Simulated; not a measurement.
# FH4NO2Zr: one molecule under many settings

Aim: run FH4NO2Zr under a spread of inputs, and see what each costs and gives.

Method: the settings change from run to run; program: unnamed code, Gaussian basis.

## Step 1: The geometry

The structure was relaxed beforehand with PBE0-D4 in a triple-zeta def2 set. Zr takes a core potential in def2 sets; no spin-orbit term is included.

SMILES `[NH2][Zr]([OH])([OH])[F]`, 9 atoms, charge 0, spin multiplicity 1.

Atoms are counted from 1 here; the program's logs count them from 0.

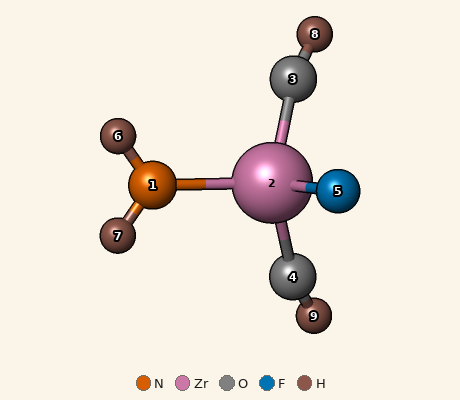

The structure; nitrogen orange, zirconium pink, oxygen grey, fluorine blue, hydrogen brown; atoms are numbered from 1 in the order of the file.

## Step 2: PBE-QIDH/def2-mTZVPP

in.yaml

```yaml
crystal:
  periodic: [false, false, false]
  atoms:
    - {symbol: N, position_ang: [0.519454, 1.345356, -0.861922]}
    - {symbol: Zr, position_ang: [0.198660, -0.295449, 0.296788]}
    - {symbol: O, position_ang: [-0.260443, -1.745998, -0.876341]}
    - {symbol: O, position_ang: [-1.115954, 0.183212, 1.613539]}
    - {symbol: F, position_ang: [1.824044, -0.766078, 1.217685]}
    - {symbol: H, position_ang: [0.823469, 1.334866, -1.825437]}
    - {symbol: H, position_ang: [0.384598, 2.304000, -0.572527]}
    - {symbol: H, position_ang: [-0.576213, -2.553307, -1.269765]}
    - {symbol: H, position_ang: [-1.797625, 0.193398, 2.277991]}
basis:
  gaussian: {orbitals: def2-mTZVPP}
hamiltonian: {xc: {name: PBE-QIDH}}
output: {forces: true}
```

Command:

```sh
dft run in.yaml --threads 4 --pin off --events-out ev --progress --plain --max-ram 10444MiB
```

The program printed:

```text
Functional definition: PBE-QIDH
  name "PBE-QIDH"
  cite "Brémond, Sancho-García, Pérez-Jiménez & Adamo, J. Chem. Phys. 141, 031101 (2014) doi:10.1063/1.4890314"
  cite "Perdew, Burke & Ernzerhof, Phys. Rev. Lett. 77, 3865 (1996) doi:10.1103/PhysRevLett.77.3865"
  parameter a = 3^(-1/3)
  parameter c = 1/3
  exchange = (1 - a)*pbe_x + a*exact_x
  correlation = (1 - c)*pbe_c + c*(mp2_os + mp2_ss)
1444 factors; integrals over basis functions are off by at most 9.1e-4 eV
mean field evaluation 1: about -9621.0855 eV, gradient 8.1e1 eV
mean field evaluation 2: about -9621.1017 eV, gradient 8.1e1 eV
mean field evaluation 4: about -9631.6206 eV, gradient 6.1e0 eV
mean field evaluation 8: about -9631.7060 eV, gradient 6.4e-1 eV
mean field evaluation 16: about -9631.7068 eV, gradient 1.1e-4 eV
mean field -9631.70679206 eV, -353.9586960028 hartree, gradient 7.0e-6 eV, S^2 0.000000; 0 other end points of the search recorded, 0 dependent functions left out
4 core orbitals not correlated: weight in the atoms' cores, before any rotation towards them, 1.000 or more for the frozen orbitals, at most 0.000 for the correlated occupied ones
reference -9631.70681523 eV, -353.9586968544 hartree; 20, 20 occupied and 125, 125 virtual orbitals, 1444 factors
second order -34.08263632 eV of doubles, -0.00000000 eV of singles
the calculation of the forces begins
Total energy: -9643.06769400 eV, -354.3762014486 hartree
Atom 0 at     0.519454     1.345356    -0.861922 Å, force     0.048698     0.294386    -0.210854 eV/Å
Atom 1 at     0.198660    -0.295449     0.296788 Å, force     0.061889     0.038647    -0.009704 eV/Å
Atom 2 at    -0.260443    -1.745998    -0.876341 Å, force    -0.102238    -0.379026    -0.347838 eV/Å
Atom 3 at    -1.115954     0.183212     1.613539 Å, force    -0.344246     0.167233     0.358862 eV/Å
Atom 4 at     1.824044    -0.766078     1.217685 Å, force     0.222828    -0.071877     0.133031 eV/Å
Atom 5 at     0.823469     1.334866    -1.825437 Å, force    -0.047240     0.012915     0.139586 eV/Å
Atom 6 at     0.384598     2.304000    -0.572527 Å, force     0.020722    -0.136391    -0.053799 eV/Å
Atom 7 at    -0.576213    -2.553307    -1.269765 Å, force     0.030981     0.124460     0.108109 eV/Å
Atom 8 at    -1.797625     0.193398     2.277991 Å, force     0.108606    -0.050346    -0.117394 eV/Å
Dipole moment:    -0.526746     0.000618    -0.181861 e Å
```

It took 8 s on 4 threads of Intel Xeon Platinum 8259CL at 2.50GHz, shared host; peak memory 0.57 GiB.

Largest force 0.525 eV/Å, dipole 2.68 D.

## Step 3: revPBE/def2-mTZVP

Options: multiplicity 3, D4 dispersion, the search for lower states set to off.

in.yaml: that of step 2 with these lines changed.

```diff
@@ -13,4 +13,5 @@
 basis:
-  gaussian: {orbitals: def2-mTZVPP}
-hamiltonian: {xc: {name: PBE-QIDH}}
-output: {forces: true}
+  gaussian: {orbitals: def2-mTZVP}
+magnetization: {spin_polarized: true, initial_magnetization: 2}
+hamiltonian: {xc: {name: revPBE}, dispersion: d4}
+scf: {lower_state_search: off}
```

Launched as before.

The program printed:

```text
Functional definition: revPBE
  name "revPBE"
  cite "Zhang & Yang, Phys. Rev. Lett. 80, 890 (1998) doi:10.1103/PhysRevLett.80.890"
  cite "Perdew, Burke & Ernzerhof, Phys. Rev. Lett. 77, 3865 (1996) doi:10.1103/PhysRevLett.77.3865"
  parameter kappa = 1.245
  parameter beta = 0.06672455060314922
  exchange = pbe_x(kappa = kappa, mu = beta*pi^2/3)
  correlation = pbe_c(beta = beta)
these checks for a lower state are left out or cut short: stability, starts, cluster_reference, orbital_swaps, neighbouring_geometries, increment
1082 factors; their error is unknown
mean field evaluation 1: about -9629.3486 eV, gradient 7.7e1 eV
mean field evaluation 2: about -9445.9110 eV, gradient 1.8e2 eV
mean field evaluation 4: about -9640.8973 eV, gradient 4.1e1 eV
mean field evaluation 8: about -9648.8533 eV, gradient 9.4e0 eV
mean field evaluation 16: about -9649.4896 eV, gradient 5.5e-1 eV
mean field -9649.48145894 eV, -354.6119029626 hartree, gradient 2.3e-6 eV, S^2 2.003410; 0 other end points of the search recorded, 0 dependent functions left out
reference -9649.48155726 eV, -354.6119065758 hartree; 25, 23 occupied and 106, 108 virtual orbitals, 1082 factors
Total energy: -9649.91162115 eV, -354.6277111321 hartree
Checks for a lower state left out: stability, starts, cluster_reference, orbital_swaps, neighbouring_geometries, increment
```

It took 2.3 s on 4 threads of Intel Xeon Platinum 8259CL at 2.50GHz, shared host.

⟨S²⟩ 2.003.

## Step 4: r2SCAN50/ANO-RCC-VTZP

Options: multiplicity 3, restricted open-shell orbitals, atoms shaken by 0.03 Å.

in.yaml

```yaml
crystal:
  periodic: [false, false, false]
  atoms:
    - {symbol: N, position_ang: [0.509618, 1.400914, -0.845890]}
    - {symbol: Zr, position_ang: [0.148628, -0.241675, 0.285421]}
    - {symbol: O, position_ang: [-0.330136, -1.739486, -0.874778]}
    - {symbol: O, position_ang: [-1.094867, 0.183812, 1.611023]}
    - {symbol: F, position_ang: [1.908686, -0.740194, 1.205785]}
    - {symbol: H, position_ang: [0.812837, 1.350323, -1.815622]}
    - {symbol: H, position_ang: [0.332964, 2.316866, -0.566038]}
    - {symbol: H, position_ang: [-0.570140, -2.514912, -1.246277]}
    - {symbol: H, position_ang: [-1.838574, 0.249038, 2.276335]}
basis:
  gaussian: {orbitals: ANO-RCC-VTZP}
magnetization: {spin_polarized: false, initial_magnetization: 2}
hamiltonian: {xc: {name: r2SCAN50}}
```

Same command.

The program printed:

```text
Functional definition: r2SCAN50
  name "r2SCAN50"
  cite "Bursch, Neugebauer, Ehlert & Grimme, J. Chem. Phys. 156, 134105 (2022) doi:10.1063/5.0086040"
  cite "Furness, Kaplan, Ning, Perdew & Sun, J. Phys. Chem. Lett. 11, 8208 (2020) doi:10.1021/acs.jpclett.0c02405"
  cite "Furness, Kaplan, Ning, Perdew & Sun, J. Phys. Chem. Lett. 11, 9248 (2020) doi:10.1021/acs.jpclett.0c03077"
  parent r2scan
  parameter a = 0.5
  parameter k0 = 0.174
  parameter k1 = 0.065
  parameter a1 = 4.9479
  exchange = (1 - a)*r2scan_x(k0 = k0, k1 = k1, a1 = a1) + a*exact_x
  correlation = r2scan_c
2076 factors; their error is unknown
mean field evaluation 1: about -106272.9701 eV, gradient 8.4e1 eV
mean field evaluation 2: about -106234.8996 eV, gradient 1.6e2 eV
mean field evaluation 4: about -106284.9080 eV, gradient 7.5e0 eV
mean field evaluation 8: about -106285.1417 eV, gradient 3.0e-1 eV
mean field evaluation 16: about -106285.1519 eV, gradient 2.5e-1 eV
mean field evaluation 32: about -106285.5828 eV, gradient 1.3e-5 eV
mean field evaluation 64: about -106285.0167 eV, gradient 5.0e0 eV
mean field -106285.58277731 eV, -3905.9231241105 hartree, gradient 2.1e-6 eV, S^2 2.000000; 8 other end points of the search recorded, 0 dependent functions left out
reference -106285.58280258 eV, -3905.9231250394 hartree; 39, 37 occupied and 205, 207 virtual orbitals, 2076 factors
Total energy: -106285.58280258 eV, -3905.9231250394 hartree
Relativity: scalar
```

It took 2 min on 4 threads of Intel Xeon Platinum 8259CL at 2.50GHz, shared host; peak memory 2 GiB.

## Step 5: wB97X-V/STO-3G

Set apart from the defaults: charge -1, multiplicity 2, restricted open-shell orbitals, high accuracy, the search for lower states set to full.

in.yaml

```yaml
crystal:
  periodic: [false, false, false]
  atoms:
    - {symbol: N, position_ang: [0.519454, 1.345356, -0.861922]}
    - {symbol: Zr, position_ang: [0.198660, -0.295449, 0.296788]}
    - {symbol: O, position_ang: [-0.260443, -1.745998, -0.876341]}
    - {symbol: O, position_ang: [-1.115954, 0.183212, 1.613539]}
    - {symbol: F, position_ang: [1.824044, -0.766078, 1.217685]}
    - {symbol: H, position_ang: [0.823469, 1.334866, -1.825437]}
    - {symbol: H, position_ang: [0.384598, 2.304000, -0.572527]}
    - {symbol: H, position_ang: [-0.576213, -2.553307, -1.269765]}
    - {symbol: H, position_ang: [-1.797625, 0.193398, 2.277991]}
basis:
  gaussian: {orbitals: STO-3G}
total_charge: -1
magnetization: {spin_polarized: false, initial_magnetization: 1}
hamiltonian: {xc: {name: wB97X-V}}
accuracy: high
scf: {lower_state_search: full}
output: {forces: true}
```

The command is unchanged.

The program printed:

```text
Functional definition: wB97X-V
  name "wB97X-V"
  cite "Mardirossian & Head-Gordon, Phys. Chem. Chem. Phys. 16, 9904 (2014) doi:10.1039/C3CP54374A"
  cite "Becke, J. Chem. Phys. 107, 8554 (1997) doi:10.1063/1.475007"
  cite "Vydrov & Van Voorhis, J. Chem. Phys. 133, 244103 (2010) doi:10.1063/1.3521275"
  parameter omega = 0.3/bohr
  parameter cx = 0.167
  parameter cx1 = 0.603
  parameter cx2 = 1.194
  parameter css0 = 0.556
  parameter css1 = -0.257
  parameter cos0 = 1.219
  parameter cos1 = -1.850
  parameter b = 6.0
  parameter c = 0.01
  exchange = spin_sum(e_x_unif_sr(omega)*poly(b97_u_x, 1 - cx, cx1, cx2)) + cx*exact_x_sr(omega) + exact_x_lr(omega)
  correlation = spin_sum(e_c_pw_same_spin*poly(b97_u_same, css0, css1))
      + integral(e_c_pw_opposite_spin*poly(b97_u_opposite, cos0, cos1)) + vv10(b, c)
1066 factors; integrals over basis functions are off by at most 3.5e-9 eV
272 factors; integrals over basis functions are off by at most 1.1e-9 eV
mean field evaluation 1: about -103612.8462 eV, gradient 1.9e1 eV
mean field evaluation 2: about -103612.8096 eV, gradient 1.9e1 eV
mean field evaluation 4: about -103614.2303 eV, gradient 2.5e0 eV
mean field evaluation 8: about -103614.2559 eV, gradient 5.7e-2 eV
mean field evaluation 16: about -103614.2562 eV, gradient 1.4e-3 eV
mean field evaluation 32: about -103614.2562 eV, gradient 1.3e-7 eV
mean field evaluation 64: about -103421.1457 eV, gradient 1.7e2 eV
mean field evaluation 96: about -103448.7092 eV, gradient 1.7e2 eV
mean field evaluation 128: about -103416.9546 eV, gradient 1.9e2 eV
mean field evaluation 160: about -103614.2562 eV, gradient 7.9e-4 eV
mean field evaluation 192: about -103614.1837 eV, gradient 4.4e0 eV
mean field evaluation 224: about -103614.2488 eV, gradient 3.4e-1 eV
mean field evaluation 256: about -103596.0913 eV, gradient 5.6e1 eV
mean field evaluation 288: about -103614.2562 eV, gradient 5.4e-6 eV
mean field evaluation 320: about -103614.2562 eV, gradient 4.5e-3 eV
mean field evaluation 352: about -103614.2560 eV, gradient 5.9e-2 eV
mean field evaluation 384: about -103612.5767 eV, gradient 5.4e0 eV
mean field evaluation 416: about -103614.2562 eV, gradient 9.2e-7 eV
mean field -103614.25616818 eV, -3807.7536819154 hartree, gradient 7.5e-8 eV, S^2 0.750000; 14 other end points of the search recorded, 0 dependent functions left out
the calculation of the forces begins
reference -103614.25616805 eV, -3807.7536819106 hartree; 39, 38 occupied and 12, 13 virtual orbitals, 1066 factors
Total energy: -103614.25616805 eV, -3807.7536819106 hartree
Atom 0 at     0.519454     1.345356    -0.861922 Å, force    -0.236605    -1.758627     1.295341 eV/Å
Atom 1 at     0.198660    -0.295449     0.296788 Å, force     1.681761    -0.539182     0.920574 eV/Å
Atom 2 at    -0.260443    -1.745998    -0.876341 Å, force     0.432251     1.768099     0.847577 eV/Å
Atom 3 at    -1.115954     0.183212     1.613539 Å, force     1.241327    -0.060710    -1.531993 eV/Å
Atom 4 at     1.824044    -0.766078     1.217685 Å, force    -0.012321     0.225262    -0.170316 eV/Å
Atom 5 at     0.823469     1.334866    -1.825437 Å, force     0.655802     0.729455    -2.125079 eV/Å
Atom 6 at     0.384598     2.304000    -0.572527 Å, force    -0.075169     2.342453    -0.050650 eV/Å
Atom 7 at    -0.576213    -2.553307    -1.269765 Å, force    -1.196488    -2.801924    -1.470773 eV/Å
Atom 8 at    -1.797625     0.193398     2.277991 Å, force    -2.490558     0.095173     2.285320 eV/Å
Dipole moment:    -0.233161    -0.311168     0.159100 e Å
```

It took 2.9 min on 4 threads of Intel Xeon Platinum 8259CL at 2.50GHz, shared host; peak memory 0.8 GiB.

Largest force 3.383 eV/Å.

## Step 6: PBE0-DH/cc-pVTZ-DK

in.yaml: that of step 5 with these lines changed.

```diff
@@ -13,8 +13,4 @@
 basis:
-  gaussian: {orbitals: STO-3G}
-total_charge: -1
-magnetization: {spin_polarized: false, initial_magnetization: 1}
-hamiltonian: {xc: {name: wB97X-V}}
-accuracy: high
-scf: {lower_state_search: full}
+  gaussian: {orbitals: cc-pVTZ-DK}
+hamiltonian: {xc: {name: PBE0-DH}}
 output: {forces: true}
```

Launched as before.

The program printed:

```text
Functional definition: PBE0-DH
  name "PBE0-DH"
  cite "Brémond & Adamo, J. Chem. Phys. 135, 024106 (2011) doi:10.1063/1.3604569"
  cite "Perdew, Burke & Ernzerhof, Phys. Rev. Lett. 77, 3865 (1996) doi:10.1103/PhysRevLett.77.3865"
  parameter a = 1/2
  parameter c = 1/8
  exchange = (1 - a)*pbe_x + a*exact_x
  correlation = (1 - c)*pbe_c + c*(mp2_os + mp2_ss)
1616 factors; integrals over basis functions are off by at most 1.2e-3 eV
mean field evaluation 1: about -106258.6775 eV, gradient 9.2e1 eV
mean field evaluation 2: about -106258.7013 eV, gradient 9.2e1 eV
mean field evaluation 4: about -106272.2152 eV, gradient 1.3e1 eV
mean field evaluation 8: about -106272.5560 eV, gradient 1.2e0 eV
mean field evaluation 16: about -106272.5588 eV, gradient 2.0e-4 eV
mean field -106272.55884055 eV, -3905.4445032627 hartree, gradient 2.5e-6 eV, S^2 0.000000; 0 other end points of the search recorded, 0 dependent functions left out
18 core orbitals not correlated: weight in the atoms' cores, before any rotation towards them, 1.000 or more for the frozen orbitals, at most 0.000 for the correlated occupied ones
reference -106272.55888033 eV, -3905.4445047243 hartree; 20, 20 occupied and 215, 215 virtual orbitals, 1616 factors
second order -43.70134162 eV of doubles, -0.00000000 eV of singles
the calculation of the forces begins
Total energy: -106278.02154803 eV, -3905.6452540597 hartree
Relativity: scalar
Atom 0 at     0.519454     1.345356    -0.861922 Å, force    -0.007681     0.026972    -0.023373 eV/Å
Atom 1 at     0.198660    -0.295449     0.296788 Å, force     0.033826    -0.062269     0.058477 eV/Å
Atom 2 at    -0.260443    -1.745998    -0.876341 Å, force    -0.019945    -0.020854     0.044517 eV/Å
Atom 3 at    -1.115954     0.183212     1.613539 Å, force    -0.006387    -0.053915     0.004249 eV/Å
Atom 4 at     1.824044    -0.766078     1.217685 Å, force    -0.237094     0.060990    -0.127431 eV/Å
Atom 5 at     0.823469     1.334866    -1.825437 Å, force    -0.052074     0.013243     0.170347 eV/Å
Atom 6 at     0.384598     2.304000    -0.572527 Å, force     0.029237    -0.165590    -0.061076 eV/Å
Atom 7 at    -0.576213    -2.553307    -1.269765 Å, force     0.080005     0.212654     0.111797 eV/Å
Atom 8 at    -1.797625     0.193398     2.277991 Å, force     0.180113    -0.011233    -0.177505 eV/Å
Dipole moment:    -0.527262    -0.010890    -0.173182 e Å
```

Wall time 23 s (4 threads of Intel Xeon Platinum 8259CL at 2.50GHz, shared host); peak memory 0.93 GiB.

Largest force 0.276 eV/Å, dipole 2.67 D.

## Step 7: PBEsol/def2-TZVPP

Set apart from the defaults: charge -1, multiplicity 2, atoms shaken by 0.15 Å, D4 dispersion, high accuracy.

in.yaml

```yaml
crystal:
  periodic: [false, false, false]
  atoms:
    - {symbol: N, position_ang: [0.539756, 1.410884, -0.874690]}
    - {symbol: Zr, position_ang: [0.342144, -0.481698, 0.251585]}
    - {symbol: O, position_ang: [-0.288119, -1.804165, -0.567383]}
    - {symbol: O, position_ang: [-0.943782, 0.297655, 1.743392]}
    - {symbol: F, position_ang: [1.987713, -0.590918, 1.251612]}
    - {symbol: H, position_ang: [0.850847, 1.329140, -1.751492]}
    - {symbol: H, position_ang: [0.409330, 2.211699, -0.619649]}
    - {symbol: H, position_ang: [-0.787997, -2.508735, -1.280458]}
    - {symbol: H, position_ang: [-1.871720, 0.251878, 2.495521]}
basis:
  gaussian: {orbitals: def2-TZVPP}
total_charge: -1
magnetization: {spin_polarized: true, initial_magnetization: 1}
hamiltonian: {xc: {name: PBEsol}, dispersion: d4}
accuracy: high
```

Launched as before.

The program printed:

```text
Functional definition: PBEsol
  name "PBEsol"
  cite "Perdew et al., Phys. Rev. Lett. 100, 136406 (2008) doi:10.1103/PhysRevLett.100.136406"
  cite "Perdew, Burke & Ernzerhof, Phys. Rev. Lett. 77, 3865 (1996) doi:10.1103/PhysRevLett.77.3865"
  parent pbesol
  exchange = pbesol_x
  correlation = pbesol_c
4033 factors; integrals over basis functions are off by at most 5.1e-8 eV
mean field evaluation 1: about -9599.9653 eV, gradient 6.3e1 eV
mean field evaluation 2: about -9389.3020 eV, gradient 1.8e2 eV
mean field evaluation 4: about -9611.4850 eV, gradient 3.1e1 eV
mean field evaluation 8: about -9615.2634 eV, gradient 4.1e0 eV
mean field evaluation 16: about -9615.3402 eV, gradient 1.5e-2 eV
mean field evaluation 32: about -9615.3402 eV, gradient 8.2e-7 eV
mean field evaluation 64: about -9614.5849 eV, gradient 8.6e0 eV
mean field -9615.34016909 eV, -353.3572337025 hartree, gradient 1.0e-7 eV, S^2 0.750912; 8 other end points of the search recorded, 0 dependent functions left out
reference -9615.34017472 eV, -353.3572339092 hartree; 25, 24 occupied and 211, 212 virtual orbitals, 4033 factors
Total energy: -9615.40702274 eV, -353.3596905289 hartree
```

Wall time 22 s (4 threads of Intel Xeon Platinum 8259CL at 2.50GHz, shared host); peak memory 1.6 GiB.

⟨S²⟩ 0.751.

## Step 8: BLYP/def2-SVPD

This run has atoms shaken by 0.08 Å.

in.yaml

```yaml
crystal:
  periodic: [false, false, false]
  atoms:
    - {symbol: N, position_ang: [0.486680, 1.287849, -0.986741]}
    - {symbol: Zr, position_ang: [0.054087, -0.183219, 0.281654]}
    - {symbol: O, position_ang: [-0.333893, -1.777541, -0.824900]}
    - {symbol: O, position_ang: [-1.087469, 0.205053, 1.674198]}
    - {symbol: F, position_ang: [1.752144, -0.631801, 1.033099]}
    - {symbol: H, position_ang: [0.714606, 1.340124, -1.811823]}
    - {symbol: H, position_ang: [0.415383, 2.416246, -0.616105]}
    - {symbol: H, position_ang: [-0.623562, -2.538902, -1.253914]}
    - {symbol: H, position_ang: [-1.892170, 0.193025, 2.195183]}
basis:
  gaussian: {orbitals: def2-SVPD}
hamiltonian: {xc: {name: BLYP}}
output: {forces: true}
```

Launched as before.

The program printed:

```text
Functional definition: BLYP
  name "BLYP"
  cite "Becke, Phys. Rev. A 38, 3098 (1988) doi:10.1103/PhysRevA.38.3098"
  cite "Lee, Yang & Parr, Phys. Rev. B 37, 785 (1988) doi:10.1103/PhysRevB.37.785"
  parameter beta = 0.0042
  parameter a = 0.04918
  parameter b = 0.132
  parameter c = 0.2533
  parameter d = 0.349
  exchange = b88_x(beta = beta)
  correlation = lyp_c(a = a, b = b, c = c, d = d)
1264 factors; their error is unknown
mean field evaluation 1: about -9615.8664 eV, gradient 1.2e2 eV
mean field evaluation 2: about -9405.7848 eV, gradient 3.1e2 eV
mean field evaluation 4: about -9641.6652 eV, gradient 3.7e1 eV
mean field evaluation 8: about -9644.3397 eV, gradient 6.8e-1 eV
mean field evaluation 16: about -9644.2978 eV, gradient 7.3e-4 eV
mean field -9644.29782003 eV, -354.4214077461 hartree, gradient 2.5e-5 eV, S^2 0.000000; 0 other end points of the search recorded, 0 dependent functions left out
the calculation of the forces begins
reference -9644.29824981 eV, -354.4214235403 hartree; 24, 24 occupied and 131, 131 virtual orbitals, 1264 factors
Total energy: -9644.29824981 eV, -354.4214235403 hartree
Atom 0 at     0.486680     1.287849    -0.986741 Å, force    -3.487126     4.722989    12.105812 eV/Å
Atom 1 at     0.054087    -0.183219     0.281654 Å, force     1.656145    -2.812088    -2.753903 eV/Å
Atom 2 at    -0.333893    -1.777541    -0.824900 Å, force     0.663375     2.594731     1.399592 eV/Å
Atom 3 at    -1.087469     0.205053     1.674198 Å, force    -2.283193     0.974768     2.433118 eV/Å
Atom 4 at     1.752144    -0.631801     1.033099 Å, force     1.082983    -0.228226     0.736394 eV/Å
Atom 5 at     0.714606     1.340124    -1.811823 Å, force     3.328063     0.636582   -11.931749 eV/Å
Atom 6 at     0.415383     2.416246    -0.616105 Å, force     0.206758    -3.745899    -1.184173 eV/Å
Atom 7 at    -0.623562    -2.538902    -1.253914 Å, force    -0.851263    -2.238494    -1.222767 eV/Å
Atom 8 at    -1.892170     0.193025     2.195183 Å, force    -0.315743     0.095636     0.417676 eV/Å
Dipole moment:    -0.675103     0.207031    -0.087042 e Å
```

Run time: 2.4 s. Hardware: 4 threads of Intel Xeon Platinum 8259CL at 2.50GHz, shared host.

Largest force 13.454 eV/Å, dipole 3.42 D.

(Continued in part 2 of 2.)
